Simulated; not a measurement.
**CS₂: single-point calculation**

CS₂, computed with RKS wB97M-V/def2-TZVPPD.

The geometry comes from this level: PBE0-D4/def2-TZVP.

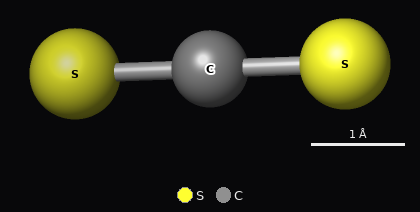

*The structure (ball-and-stick view, seen at a tilt).*

Bond lengths as drawn: C–S 1.55 Å.

Key numbers

```json
{"quantity": "outcome", "value": "converged"}
{"quantity": "total energy", "value": "−22707.2841 eV"}
{"quantity": "SCF solution under orbital rotations", "value": "stable"}
{"quantity": "hardware", "value": "4 threads of Arm Neoverse V1, 23 GiB of memory available, shared host"}
{"quantity": "wall time", "value": "2.6 s (CPU time 9.4 s)"}
{"quantity": "peak memory", "value": "0.47 GiB"}
```

Input
```yaml
crystal:
  periodic: [false, false, false]
  atoms:
    - {symbol: S, position_ang: [1.154958, 1.090910, 2.060543]}
    - {symbol: C, position_ang: [0.045680, 0.011198, 2.092716]}
    - {symbol: S, position_ang: [-1.063619, -1.068518, 2.124009]}
basis:
  gaussian: {orbitals: "def2-TZVPPD.json"}
hamiltonian: {xc: {name: wB97M-V}}
```

Command:
```bash
dft run in.yaml --threads 4 --pin off --events-out ev --progress --plain --max-ram 9574MiB
```

Log
```
Functional definition: wB97M-V
  name "wB97M-V"
  cite "Mardirossian & Head-Gordon, J. Chem. Phys. 144, 214110 (2016) doi:10.1063/1.4952647"
  cite "Becke, J. Chem. Phys. 107, 8554 (1997) doi:10.1063/1.475007"
  cite "Vydrov & Van Voorhis, J. Chem. Phys. 133, 244103 (2010) doi:10.1063/1.3521275"
  # Of w^i u^j: cxij and so on, Table III.
  parameter omega = 0.3/bohr
  parameter cx = 0.15
  parameter cx01 = 1.007
  parameter cx10 = 0.259
  parameter css00 = 0.443
  parameter css04 = -1.437
  parameter css10 = -4.535
  parameter css20 = -3.390
  parameter css43 = 4.278
  parameter cos00 = 1.000
  parameter cos10 = 1.358
  parameter cos20 = 2.924
  parameter cos21 = -8.812
  parameter cos60 = -1.390
  parameter cos61 = 9.142
  parameter b = 6.0
  parameter c = 0.01
  gx(w, u) = 1 - cx + cx01*u + cx10*w
  gss(w, u) = css00 + css04*u^4 + css10*w + css20*w^2 + css43*w^4*u^3
  gos(w, u) = cos00 + cos10*w + (cos20 + cos21*u)*w^2 + (cos60 + cos61*u)*w^6
  exchange = spin_sum(e_x_unif_sr(omega)*gx(b97_w, b97_u_x)) + cx*exact_x_sr(omega) + exact_x_lr(omega)
  correlation = spin_sum(e_c_pw_mod_same_spin*gss(b97_w, b97_u_same))
      + integral(e_c_pw_mod_opposite_spin*gos(b97_w_opposite, b97_u_opposite)) + vv10(b, c)
810 factors; their error is unknown
165 factors; integrals over basis functions are off by at most 1.3e-4 eV
mean field evaluation 1: about -22706.9815 eV, gradient 1.1e1 eV
mean field evaluation 2: about -22707.1654 eV, gradient 6.3e0 eV
mean field evaluation 4: about -22707.2534 eV, gradient 6.5e-1 eV
mean field evaluation 8: about -22707.2841 eV, gradient 2.7e-3 eV
mean field -22707.28406912 eV, -834.4772979902 hartree, gradient 3.8e-6 eV, S^2 0.000000; 0 other end points of the search recorded, 0 dependent functions left out
reference -22707.28414064 eV, -834.4773006185 hartree; 19, 19 occupied and 120, 120 virtual orbitals, 810 factors
Total energy: -22707.28414064 eV, -834.4773006185 hartree
```
